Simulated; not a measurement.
Single-point calculation, with input and output: C3H11GeN

System: C3H11GeN.
Method: RKS PBE0-D4/def2-TZVP.

The geometry comes from this level: PBE0-D4/def2-SVP.

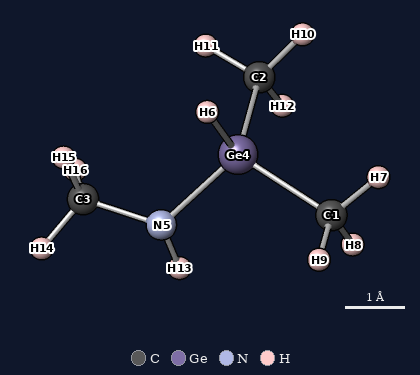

Figure 1. The structure as given in the input (ball-and-stick view, seen at a tilt; atoms are numbered from 1 in the order of the input). Sticks mark near contacts. Bond lengths as drawn: C–Ge 1.95 to 1.96 Å, C–H 1.10 to 1.11 Å, C–N 1.44 Å, Ge–H 1.55 Å, Ge–N 1.84 Å and H–N 1.02 Å.

**Key numbers**

| quantity | value |
| --- | --- |
| outcome | converged |
| total energy | −61288.3608 eV |
| mean-field energy | −61288.0904 eV |
| dispersion energy | −0.2704 eV |
| SCF solution under orbital rotations | stable |
| HOMO | −6.26 eV |
| LUMO | 0.97 eV |
| hardware | 4 threads of Arm Neoverse V1, 23 GiB of memory available, shared host |
| wall time | 4 s (CPU time 15 s) |
| peak memory | 0.71 GiB |

**The input**
```yaml
crystal:
  periodic: [false, false, false]
  atoms:
    - {symbol: C, position_ang: [2.232706, 0.382675, -0.347545]}
    - {symbol: C, position_ang: [-0.648367, 1.797641, -0.303950]}
    - {symbol: C, position_ang: [-1.557506, -1.744881, 0.423343]}
    - {symbol: Ge, position_ang: [0.430261, 0.314553, 0.388144]}
    - {symbol: N, position_ang: [-0.249490, -1.343028, -0.031378]}
    - {symbol: H, position_ang: [0.439118, 0.381024, 1.933289]}
    - {symbol: H, position_ang: [2.735919, 1.315651, -0.053875]}
    - {symbol: H, position_ang: [2.202204, 0.343584, -1.447163]}
    - {symbol: H, position_ang: [2.827311, -0.467121, 0.016956]}
    - {symbol: H, position_ang: [-0.237678, 2.763092, 0.029582]}
    - {symbol: H, position_ang: [-1.686600, 1.725115, 0.053184]}
    - {symbol: H, position_ang: [-0.659631, 1.787447, -1.404536]}
    - {symbol: H, position_ang: [-0.055488, -1.646126, -0.980569]}
    - {symbol: H, position_ang: [-1.688224, -2.837623, 0.337936]}
    - {symbol: H, position_ang: [-1.672646, -1.500038, 1.492497]}
    - {symbol: H, position_ang: [-2.411880, -1.271956, -0.105936]}
basis:
  gaussian: {orbitals: def2-TZVP, initial_orbitals: start.molden}
hamiltonian: {xc: pbe0, dispersion: d4}
scf: {omitted_lower_state_checks: [starts]}
output: {orbitals: {seedname: orbitals}}
```

Command:
```bash
dft run in.yaml --threads 4 --pin off --events-out ev --progress --plain --max-ram 4787MiB
```

**Log**
```
Functional definition: PBE0
  name "PBE0"
  cite "Adamo & Barone, J. Chem. Phys. 110, 6158 (1999) doi:10.1063/1.478522"
  cite "Perdew, Burke & Ernzerhof, Phys. Rev. Lett. 77, 3865 (1996) doi:10.1103/PhysRevLett.77.3865"
  parent pbe
  parameter a = 0.25
  parameter kappa = 0.804
  parameter beta = 0.06672455060314922
  exchange = (1 - a)*pbe_x(kappa = kappa, mu = beta*pi^2/3) + a*exact_x
  correlation = pbe_c(beta = beta)
these checks for a lower state are left out or cut short: starts
1580 factors; their error is unknown
mean field evaluation 1: about -61285.0450 eV, gradient 1.4e2 eV
mean field evaluation 2: about -61287.8080 eV, gradient 3.5e0 eV
mean field evaluation 4: about -61288.0901 eV, gradient 4.4e-1 eV
mean field evaluation 8: about -61288.0904 eV, gradient 1.5e-5 eV
mean field -61288.09038884 eV, -2252.2957792301 hartree, gradient 1.5e-5 eV, S^2 0.000000; 0 other end points of the search recorded, 0 dependent functions left out
reference -61288.09042643 eV, -2252.2957806117 hartree; 34, 34 occupied and 204, 204 virtual orbitals, 1580 factors
Total energy: -61288.36078437 eV, -2252.3057160825 hartree
Checks for a lower state left out: starts
```

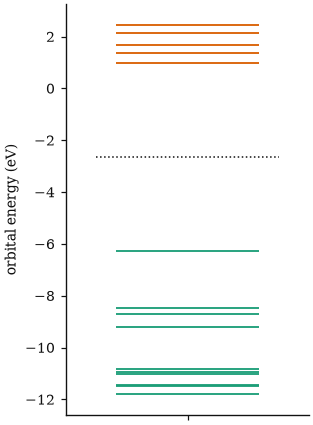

Figure 2. Orbital energies near the frontier; the dotted line parts filled from empty levels, and levels within 0.02 eV of each other stand side by side. Highest filled −6.26 eV, lowest empty 0.97 eV, 7.23 eV apart.
